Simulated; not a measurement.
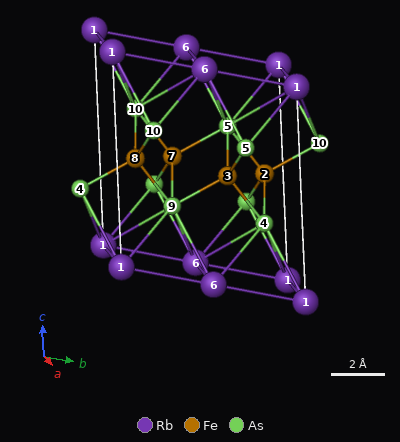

**Figure 1.** The structure as given in the input (ball-and-stick view of the reduced cell, seen slightly off an axis; bonded neighbours outside the cell are drawn too; atoms are numbered from 1 in the order of the input).

**Single-point calculation, with input and output: RbFe$_{2}$As$_{2}$ (part 1 of 2)**

The run: single-point calculation of RbFe$_{2}$As$_{2}$ (I4/mmm, 10 atoms in the cell). Method and program: DFT r2SCAN, scalar-relativistic, plane waves, PAW, spin-polarised.

The structure derives from a Materials Project entry. Figures and captions count atoms from 1; the log counts them from 0 in places.

**Input file**
```yaml
crystal:
  lattice:
    - [1.8178949445, 1.8178949445, -7.7176446269]
    - [1.8178949445, -1.8178949445, -7.7176446269]
    - [-7.2715797781, 0.0, 0.0]
  atoms:
    - { symbol: Rb, position: [0.0, 0.0, 0.0] }
    - { symbol: Fe, position: [0.25, -0.75, -0.125], spin: 2.5 }
    - { symbol: Fe, position: [-0.25, -0.25, -0.375], spin: 2.5 }
    - { symbol: As, position: [-0.349400165, -0.349400165, -0.1747000825] }
    - { symbol: As, position: [-0.650599835, -0.650599835, -0.3252999175] }
    - { symbol: Rb, position: [0.0, 0.0, 0.5] }
    - { symbol: Fe, position: [0.25, -0.75, 0.375], spin: -2.5 }
    - { symbol: Fe, position: [-0.25, -0.25, 0.125], spin: -2.5 }
    - { symbol: As, position: [-0.349400165, -0.349400165, 0.3252999175] }
    - { symbol: As, position: [-0.650599835, -0.650599835, 0.1747000825] }
basis:
  ecutwfc: 500
  ecutrho_ratio: 4
kpoints:
  mp_grid: { grid: [10, 10, 6] }
hamiltonian:
  xc: r2scan
scf:
  occupations: { method: gaussian, width: 0.05 }
  lower_state_search: "off"
output:
  forces: true
  stress: true
  eigenvalues: true
  populations: true
magnetization:
  spin_polarized: true
```

Hardware: 4 threads of Arm Neoverse V1, 24 GiB of memory available, shared host.

Command:
```bash
dft run input.yaml --threads 4 --pin off --max-ram 10240MiB --backend cpu --events-out ev --progress --plain --runs-dir out
```

**Output**
```
basis.fft_grid_basis auto: the FFT boxes are laid along the combinations [[1, -1, 0], [0, 1, 0], [0, 0, 1]] of the cell's own vectors, 3.636, 8.135 and 7.272 Å long. The dense box has 27×60×54 points. Along the cell's own vectors, as sized, it would have 60×60×54, 2.22 times as many. Of the 4 symmetry operations that the crystal satisfies within crystal.symmetry.tolerance (time reversal apart; of a slab, those that keep its plane) the dense box along the cell's own vectors carries 4, and the one as laid loses 2 of those. basis.fft_grid_basis: typed keeps the cell's own vectors: state it where this run's energies or levels are differenced outside the engine with another run's, or held beside a run that keeps those vectors.
Engine: dft, aarch64-unknown-linux-gnu
Pseudopotentials: kind: paw
Pseudopotential: Rb, paw, valence charge 9, recommended cutoff 500 eV (meta_gga), Rb.paw
Pseudopotential: Fe, paw, valence charge 16, recommended cutoff 500 eV (meta_gga), Fe.paw
Pseudopotential: As, paw, valence charge 15, recommended cutoff 500 eV (meta_gga), As.paw
Functional definition: r2SCAN
  parameter k0 = 0.174
  parameter k1 = 0.065
  parameter a1 = 4.9479
  exchange = r2scan_x(k0 = k0, k1 = k1, a1 = a1)
  correlation = r2scan_c
Crystal: 10 atoms, lattice volume = 204.039 Å³
Basis set: ecut = 500 eV, 5197 PW (Γ), FFT grids on a1−a2, a2, a3, exchange–correlation on 108×240×216 points (64 copies of the dense FFT grid, shifted against one another)
Bands: 92, of which v1, the nominal top of the filled ones, is band 71 counted from 1 (70 counted from 0)
Symmetry: 4 space group operations
Space group: C2/m (ITA 12), of the structure as read, at distance tolerance 5.9e-5 Å
Magnetic group: BNS 12.63 (UNI 70), of the structure as read, at distance tolerance 5.9e-5 Å
k-points: 172 of 600
Non-local potential: Rb, projectors of the file, l = 0: 3, l = 1: 2, l = 2: 2
Non-local potential: Fe, projectors of the file, l = 0: 3, l = 1: 2, l = 2: 3, l = 3: 1
Non-local potential: As, projectors of the file, l = 0: 2, l = 1: 2, l = 2: 3, l = 3: 1
PAW form: soft (Blöchl's): semilocal exchange-correlation on the pseudo side does not see the compensation charge
PAW frozen core: Rb, regenerated for the run's functional (the file was generated under x = pbe(κ = 0.804, μ = 0.2195149727645171), c = pbe(β = 0.06672455060314922))
PAW frozen core: Fe, regenerated for the run's functional (the file was generated under x = pbe(κ = 0.804, μ = 0.2195149727645171), c = pbe(β = 0.06672455060314922))
PAW frozen core: As, regenerated for the run's functional (the file was generated under x = pbe(κ = 0.804, μ = 0.2195149727645171), c = pbe(β = 0.06672455060314922))
PAW one-centre angular grid: Rb, 302 points (default); XC on 160 Gauss nodes
PAW one-centre angular grid: Fe, 590 points (default); XC on 160 Gauss nodes
PAW one-centre angular grid: As, 590 points (default); XC on 160 Gauss nodes
Initial density: superposition of atomic densities (chi_scale 0.1, normalization cell, long waves kept (reshape's long-wave potential 0.15 eV rms))
Starting moments: Σ|m| = 10 μB on 4 of 10 sites
Starting magnetic order: antiferromagnet; a translation exchanges its spin sublattices: spin-degenerate at every k-point
Initial wavefunctions: pseudopotential atomic-orbital guess
Functional: x = r2scan, c = r2scan; τ floored in thin density (d = 2e-4 eV/Å³)
SCF iter   1: F=-43944.478810 eV  HF=-43961.222748 eV  |F-HF|=1.67e1  |Δ(HF+E_count)|=         —  Δρ=4.46e-2 (↑4.46e-2 ↓4.46e-2)  dr2=1.99e1  dr2_τ=1.78e-1  dr2_m=7.65e-1  M=0.000 μB ∫|m|=8.333 μB  β_m=0.30  ethr=3.10e-3  ⟨swp⟩=6.0  Hψ=59077  notcnv=0  defer=253
preconditioner: auto → Kerker (q_TF=auto, 2.568 Å⁻¹)  [metal: Δε(μ)=0.004 eV  Ē_g=9.618 eV  σ=0.050 eV  W_gap=0.05  n_scr=54 (ndim 8)  ℏωp=21.1 eV  f_vac=0.001  D(μ)=5.69/eV (n_scr^D=42)]
spin=Collinear: Kerker preconditioning applied to the charge; magnetization (m = ρ↑ − ρ↓) channel mixes plain (no charge-response kernel on spin).
SCF iter   2: F=-43959.219584 eV  HF=-43960.331305 eV  |F-HF|=1.11e0  |Δ(HF+E_count)|=   8.91e-1  Δρ=2.49e-2 (↑2.49e-2 ↓2.49e-2)  dr2=2.95e0  dr2_τ=2.03e-2  dr2_m=1.90e-1  M=0.000 μB ∫|m|=9.770 μB  β_m=1.00  ethr=3.10e-3  ⟨swp⟩=3.0  Hψ=25547  notcnv=0  defer=2190  κ⁻¹=1.0e0(r=1)
SCF iter   3: F=-43960.417487 eV  HF=-43960.538522 eV  |F-HF|=1.21e-1  |Δ(HF+E_count)|=   2.07e-1  Δρ=1.32e-2 (↑1.32e-2 ↓1.32e-2)  dr2=1.34e0  dr2_τ=7.94e-3  dr2_m=1.79e-2  M=0.000 μB ∫|m|=10.092 μB  β_m=1.00  ethr=2.08e-3  ⟨swp⟩=2.2  Hψ=19582  notcnv=0  defer=2194  κ⁻¹=4.8e-3(r=2)
SCF iter   4: F=-43960.727390 eV  HF=-43960.560368 eV  |F-HF|=1.67e-1  |Δ(HF+E_count)|=   2.18e-2  Δρ=6.50e-3 (↑6.50e-3 ↓6.50e-3)  dr2=1.99e-1  dr2_τ=2.47e-3  dr2_m=4.41e-2  M=0.000 μB ∫|m|=10.435 μB  β_m=1.00  ethr=9.43e-4  ⟨swp⟩=3.3  Hψ=27316  notcnv=0  defer=2188  κ⁻¹=3.4e-4(r=3)
SCF iter   5: F=-43960.548222 eV  HF=-43960.630408 eV  |F-HF|=8.22e-2  |Δ(HF+E_count)|=   7.00e-2  Δρ=6.77e-3 (↑6.77e-3 ↓6.77e-3)  dr2=4.04e-1  dr2_τ=1.47e-3  dr2_m=3.87e-2  M=0.000 μB ∫|m|=10.766 μB  β_m=1.00  ethr=1.40e-4  ⟨swp⟩=3.1  Hψ=22395  notcnv=0  defer=2188  κ⁻¹=8.4e-5(r=4)
SCF iter   6: F=-43960.852144 eV  HF=-43960.653043 eV  |F-HF|=1.99e-1  |Δ(HF+E_count)|=   2.26e-2  Δρ=1.73e-3 (↑1.73e-3 ↓1.73e-3)  dr2=2.03e-2  dr2_τ=3.23e-4  dr2_m=5.63e-4  M=0.000 μB ∫|m|=10.749 μB  β_m=0.30  ethr=1.40e-4  ⟨swp⟩=2.0  Hψ=20964  notcnv=0  defer=2185  κ⁻¹=1.6e-5(r=5)
SCF iter   7: F=-43960.865551 eV  HF=-43960.763035 eV  |F-HF|=1.03e-1  |Δ(HF+E_count)|=   1.10e-1  Δρ=1.48e-3 (↑1.48e-3 ↓1.48e-3)  dr2=1.52e-2  dr2_τ=1.29e-4  dr2_m=1.07e-3  M=0.000 μB ∫|m|=10.813 μB  β_m=1.00  ethr=1.43e-5  ⟨swp⟩=2.0  Hψ=28244  notcnv=0  defer=2179  κ⁻¹=1.6e-5(r=6)
SCF iter   8: F=-43960.872718 eV  HF=-43960.808081 eV  |F-HF|=6.46e-2  |Δ(HF+E_count)|=   4.50e-2  Δρ=1.12e-3 (↑1.12e-3 ↓1.12e-3)  dr2=4.72e-3  dr2_τ=8.85e-5  dr2_m=9.10e-4  M=0.000 μB ∫|m|=10.857 μB  β_m=1.00  ethr=1.07e-5  ⟨swp⟩=2.0  Hψ=28442  notcnv=0  defer=2179  κ⁻¹=2.3e-6(r=7)
SCF iter   9: F=-43960.873477 eV  HF=-43960.840297 eV  |F-HF|=3.32e-2  |Δ(HF+E_count)|=   3.22e-2  Δρ=2.01e-3 (↑2.01e-3 ↓2.01e-3)  dr2=1.40e-2  dr2_τ=1.49e-4  dr2_m=5.14e-3  M=0.000 μB ∫|m|=10.966 μB  β_m=1.00  ethr=3.33e-6  ⟨swp⟩=2.0  Hψ=29100  notcnv=0  defer=2175  κ⁻¹=2.0e-6(r=8)
SCF iter  10: F=-43960.874897 eV  HF=-43960.851280 eV  |F-HF|=2.36e-2  |Δ(HF+E_count)|=   1.10e-2  Δρ=1.44e-3 (↑1.44e-3 ↓1.44e-3)  dr2=1.54e-2  dr2_τ=7.26e-5  dr2_m=1.50e-3  M=0.000 μB ∫|m|=11.027 μB  β_m=1.00  ethr=3.33e-6  ⟨swp⟩=2.4  Hψ=23000  notcnv=0  defer=2170  κ⁻¹=3.0e-6(r=8)
SCF iter  11: F=-43960.884698 eV  HF=-43960.862516 eV  |F-HF|=2.22e-2  |Δ(HF+E_count)|=   1.12e-2  Δρ=5.33e-4 (↑5.33e-4 ↓5.33e-4)  dr2=2.15e-3  dr2_τ=9.27e-6  dr2_m=2.92e-4  M=0.000 μB ∫|m|=11.052 μB  β_m=1.00  ethr=3.33e-6  ⟨swp⟩=2.0  Hψ=26268  notcnv=0  defer=2170  κ⁻¹=1.7e-6(r=8)
SCF iter  12: F=-43960.885604 eV  HF=-43960.872775 eV  |F-HF|=1.28e-2  |Δ(HF+E_count)|=   1.03e-2  Δρ=6.35e-4 (↑6.35e-4 ↓6.35e-4)  dr2=2.33e-3  dr2_τ=8.29e-6  dr2_m=4.17e-4  M=0.000 μB ∫|m|=11.085 μB  β_m=1.00  ethr=1.51e-6  ⟨swp⟩=2.0  Hψ=28124  notcnv=0  defer=2170  κ⁻¹=6.0e-6(r=8)
SCF iter  13: F=-43960.888031 eV  HF=-43960.878297 eV  |F-HF|=9.73e-3  |Δ(HF+E_count)|=   5.52e-3  Δρ=3.08e-4 (↑3.08e-4 ↓3.08e-4)  dr2=8.42e-5  dr2_τ=2.93e-6  dr2_m=1.62e-4  M=0.000 μB ∫|m|=11.104 μB  β_m=1.00  ethr=1.51e-6  ⟨swp⟩=2.0  Hψ=17901  notcnv=0  defer=2170  κ⁻¹=2.0e-5(r=8)
SCF iter  14: F=-43960.888924 eV  HF=-43960.882662 eV  |F-HF|=6.26e-3  |Δ(HF+E_count)|=   4.37e-3  Δρ=3.67e-4 (↑3.67e-4 ↓3.67e-4)  dr2=8.35e-5  dr2_τ=2.55e-6  dr2_m=2.35e-4  M=0.000 μB ∫|m|=11.127 μB  β_m=1.00  ethr=5.93e-8  ⟨swp⟩=2.0  Hψ=26107  notcnv=0  defer=2172  κ⁻¹=1.6e-5(r=8)
SCF iter  15: F=-43960.889378 eV  HF=-43960.885041 eV  |F-HF|=4.34e-3  |Δ(HF+E_count)|=   2.38e-3  Δρ=3.51e-4 (↑3.51e-4 ↓3.51e-4)  dr2=1.68e-4  dr2_τ=2.80e-6  dr2_m=2.07e-4  M=0.000 μB ∫|m|=11.148 μB  β_m=0.30  ethr=5.88e-8  ⟨swp⟩=2.0  Hψ=25910  notcnv=0  defer=2172
Mixer restart at iter 15: flushing history
spin-set hold released at iteration 15 (site moments' squared step at or under half its running peak, from the soft ceiling on): the magnetisation degrees of freedom join the quasi-Newton model from the next iteration; the mixer history was flushed
SCF iter  16: F=-43960.889759 eV  HF=-43960.887347 eV  |F-HF|=2.41e-3  |Δ(HF+E_count)|=   2.31e-3  Δρ=4.94e-4 (↑4.94e-4 ↓4.94e-4)  dr2=1.53e-4  dr2_τ=5.71e-6  dr2_m=4.36e-4  M=0.000 μB ∫|m|=11.164 μB  β_m=0.30  ethr=5.88e-8  ⟨swp⟩=2.0  Hψ=26030  notcnv=0  defer=2172  κ⁻¹=1.0e0(r=1)
SCF iter  17: F=-43960.889325 eV  HF=-43960.884746 eV  |F-HF|=4.58e-3  |Δ(HF+E_count)|=   2.60e-3  Δρ=3.72e-4 (↑3.72e-4 ↓3.72e-4)  dr2=9.53e-5  dr2_τ=2.49e-6  dr2_m=2.45e-4  M=0.000 μB ∫|m|=11.143 μB  β_m=0.30  ethr=5.88e-8  ⟨swp⟩=2.0  Hψ=25944  notcnv=0  defer=2172  κ⁻¹=8.6e-2(r=2)
SCF iter  18: F=-43960.888197 eV  HF=-43960.879968 eV  |F-HF|=8.23e-3  |Δ(HF+E_count)|=   4.78e-3  Δρ=4.55e-4 (↑4.55e-4 ↓4.55e-4)  dr2=1.98e-4  dr2_τ=3.98e-6  dr2_m=3.52e-4  M=0.000 μB ∫|m|=11.102 μB  β_m=0.30  ethr=5.88e-8  ⟨swp⟩=2.0  Hψ=25912  notcnv=0  defer=2172  κ⁻¹=2.4e-2(r=3)
SCF iter  19: F=-43960.889330 eV  HF=-43960.884598 eV  |F-HF|=4.73e-3  |Δ(HF+E_count)|=   4.63e-3  Δρ=3.35e-4 (↑3.35e-4 ↓3.35e-4)  dr2=1.29e-4  dr2_τ=1.79e-6  dr2_m=1.91e-4  M=0.000 μB ∫|m|=11.145 μB  β_m=0.30  ethr=5.88e-8  ⟨swp⟩=2.0  Hψ=25958  notcnv=0  defer=2174  κ⁻¹=7.1e-4(r=4)
SCF iter  20: F=-43960.889681 eV  HF=-43960.885979 eV  |F-HF|=3.70e-3  |Δ(HF+E_count)|=   1.38e-3  Δρ=2.94e-4 (↑2.94e-4 ↓2.94e-4)  dr2=1.04e-4  dr2_τ=1.42e-6  dr2_m=1.46e-4  M=0.000 μB ∫|m|=11.160 μB  β_m=0.30  ethr=5.88e-8  ⟨swp⟩=2.0  Hψ=25899  notcnv=0  defer=2174  κ⁻¹=4.5e-4(r=5)
SCF iter  21: F=-43960.890427 eV  HF=-43960.888921 eV  |F-HF|=1.51e-3  |Δ(HF+E_count)|=   2.94e-3  Δρ=1.96e-4 (↑1.96e-4 ↓1.96e-4)  dr2=5.33e-5  dr2_τ=8.42e-7  dr2_m=6.26e-5  M=0.000 μB ∫|m|=11.202 μB  β_m=0.30  ethr=5.88e-8  ⟨swp⟩=2.1  Hψ=25921  notcnv=0  defer=2174  κ⁻¹=8.5e-5(r=6)
SCF iter  22: F=-43960.890942 eV  HF=-43960.890892 eV  |F-HF|=4.99e-5  |Δ(HF+E_count)|=   1.97e-3  Δρ=4.62e-5 (↑4.62e-5 ↓4.62e-5)  dr2=5.98e-6  dr2_τ=1.00e-7  dr2_m=2.51e-6  M=0.000 μB ∫|m|=11.263 μB  β_m=0.30  ethr=3.75e-8  ⟨swp⟩=3.0  Hψ=29502  notcnv=0  defer=2173  κ⁻¹=2.1e-5(r=7)
SCF iter  23: F=-43960.890936 eV  HF=-43960.890860 eV  |F-HF|=7.58e-5  |Δ(HF+E_count)|=   3.17e-5  Δρ=4.98e-5 (↑4.98e-5 ↓4.98e-5)  dr2=2.94e-6  dr2_τ=4.67e-8  dr2_m=4.11e-6  M=0.000 μB ∫|m|=11.259 μB  β_m=0.30  ethr=4.21e-9  ⟨swp⟩=2.0  Hψ=26373  notcnv=0  defer=2168  κ⁻¹=1.8e-5(r=8)
SCF iter  24: F=-43960.890965 eV  HF=-43960.890961 eV  |F-HF|=3.52e-6  |Δ(HF+E_count)|=   1.01e-4  Δρ=1.28e-5 (↑1.28e-5 ↓1.28e-5)  dr2=2.80e-7  dr2_τ=4.07e-9  dr2_m=1.86e-7  M=0.000 μB ∫|m|=11.272 μB  β_m=0.30  ethr=2.07e-9  ⟨swp⟩=3.0  Hψ=29140  notcnv=0  defer=2168  κ⁻¹=2.7e-5(r=8)
SCF iter  25: F=-43960.890966 eV  HF=-43960.890964 eV  |F-HF|=2.16e-6  |Δ(HF+E_count)|=   2.18e-6  Δρ=1.14e-5 (↑1.14e-5 ↓1.14e-5)  dr2=1.27e-7  dr2_τ=1.80e-9  dr2_m=1.76e-7  M=0.000 μB ∫|m|=11.272 μB  β_m=0.30  ethr=1.97e-10  ⟨swp⟩=2.0  Hψ=26018  notcnv=0  defer=2168  κ⁻¹=3.1e-5(r=8)
SCF iter  26: F=-43960.890967 eV  HF=-43960.890967 eV  |F-HF|=1.12e-7  |Δ(HF+E_count)|=   3.49e-6  Δρ=5.94e-6 (↑5.94e-6 ↓5.94e-6)  dr2=1.65e-7  dr2_τ=1.14e-9  dr2_m=2.40e-8  M=0.000 μB ∫|m|=11.275 μB  β_m=0.30  ethr=7.04e-11  ⟨swp⟩=12.6  Hψ=87878  notcnv=0  κ⁻¹=2.0e-5(r=8)
SCF iter  27: F=-43960.890967 eV  HF=-43960.890967 eV  |F-HF|=2.03e-7  |Δ(HF+E_count)|=   2.69e-7  Δρ=3.70e-6 (↑3.70e-6 ↓3.70e-6)  dr2=1.52e-8  dr2_τ=3.54e-10  dr2_m=1.43e-8  M=0.000 μB ∫|m|=11.275 μB  β_m=0.30  ethr=7.04e-11  ⟨swp⟩=2.0  Hψ=54404  notcnv=0  κ⁻¹=1.4e-5(r=8)
SCF iter  28: F=-43960.890967 eV  HF=-43960.890967 eV  |F-HF|=3.38e-7  |Δ(HF+E_count)|=   2.62e-8  Δρ=3.59e-6 (↑3.59e-6 ↓3.59e-6)  dr2=2.40e-8  dr2_τ=1.88e-10  dr2_m=1.45e-8  M=0.000 μB ∫|m|=11.277 μB  β_m=0.30  ethr=1.07e-11  ⟨swp⟩=5.0  Hψ=62728  notcnv=0  κ⁻¹=1.1e-6(r=8)
SCF iter  29: F=-43960.890967 eV  HF=-43960.890967 eV  |F-HF|=1.09e-7  |Δ(HF+E_count)|=   3.02e-7  Δρ=1.38e-6 (↑1.38e-6 ↓1.38e-6)  dr2=4.92e-9  dr2_τ=3.92e-11  dr2_m=2.68e-9  M=0.000 μB ∫|m|=11.276 μB  ethr=1.07e-11  ⟨swp⟩=4.0  Hψ=41755  notcnv=0
SCF 1 converged in 29 iterations: F = -43960.890967 eV  dr2 = 4.92e-9
  greatest PAW one-centre occupation: 1.004 electrons in one spin orbital (limit 2), on the Fe atom at site 7 (counted from 0), in its partial waves of l = 1
```

The r2SCAN single point behind this (10 atoms in its input) took 5.8 min on 4 threads of Arm Neoverse V1. The machine was shared, so the time is rough. The program was a development build.
